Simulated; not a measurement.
# Image charges in a defect calculation: Zn_i in Al₂ZnS₄

A Zn interstitial, placed in a void with 7 neighbours (Zn_i) in Al₂ZnS₄ (Fd3̄m), in a supercell of 56 atoms, by PBEsol. The same total energies are turned into formation energies twice: with the image charges screened by the host's static dielectric constant, and with no image correction.

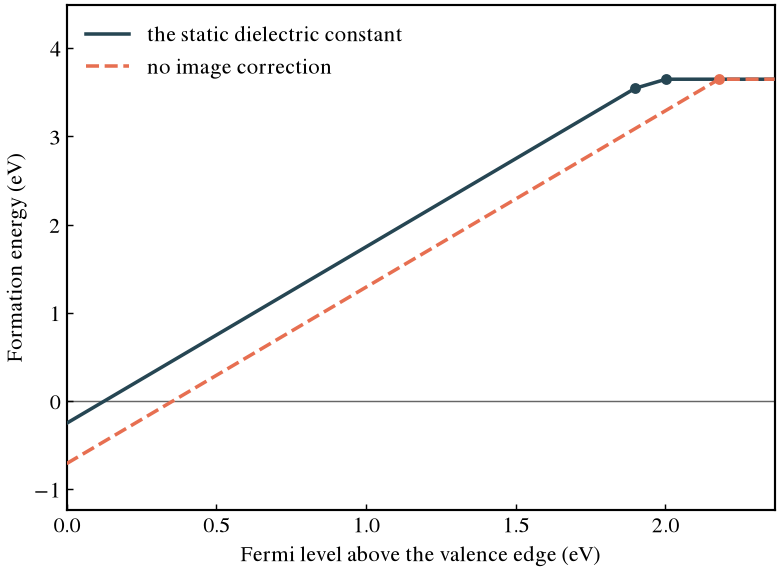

| charge state | static dielectric constant (eV) | no image correction (eV) | difference (eV) |
| --- | --- | --- | --- |
| +2 | −0.25 | −0.71 | −0.46 |
| +1 | 1.65 | 1.53 | −0.11 |
| 0 | 3.65 | 3.65 | 0.00 |

A very large dielectric constant was given, which removes the image correction; the state +2 shifts down by 0.46 eV, while the neutral one stays. The lowest states through the gap then read +2 → 0 in place of +2 → +1 → 0. Energies are for the Fermi level at the valence edge, with pure elements as references.

Wall times in the study that this comes from, which may hold more runs than are used here, all on 4 threads of Arm Neoverse V2, shared host:

| run | level | formula | atoms | charge | k-mesh | cutoff | runs | wall time |
| --- | --- | --- | --- | --- | --- | --- | --- | --- |
| relaxation of atoms | PBEsol, spin-polarised | Al16Zn9S32 | 57 | -1 to +1 | 1×1×1 | 420 eV | 3 | 3.3 to 4.4 min each |
| relaxation of atoms | PBEsol | Al16Zn9S32 | 57 | 0 to +2 | 1×1×1 | 420 eV | 2 | 75 to 92 s each |
| relaxation of atoms | PBEsol | Al2ZnS4 | 56 | 0 | 1×1×1 | 420 eV | 1 | 14 s |
| SCF and bands | PBEsol | Al2ZnS4 | 14 | 0 | 5×5×5 | 420 eV | 2 | 28 to 29 s each |
| SCF and fields at the nuclei, from a saved state | PBEsol, spin-polarised | Al16Zn9S32 | 57 | -1 to +1 | 2×2×2 | 420 eV | 3 | 2.3 to 2.9 min each |
| SCF, from a saved state | PBEsol | Al16Zn9S32 | 57 | 0 to +2 | 2×2×2 | 420 eV | 5 | 55 to 73 s each |
| SCF | PBEsol | Al2ZnS4 | 56 | 0 | 2×2×2 | 420 eV | 1 | 26 s |
| place-levels (post-processing) | PBEsol | Al16Zn9S32 | 57 | 0 | – | – | 1 | 0.47 s |
| place-levels (post-processing) (altered settings) | PBEsol | Al16Zn9S32 | 57 | 0 | – | – | 1 | 0.46 s |

Each time is that of one step. Some steps read the files of earlier runs, which need not all be listed here.
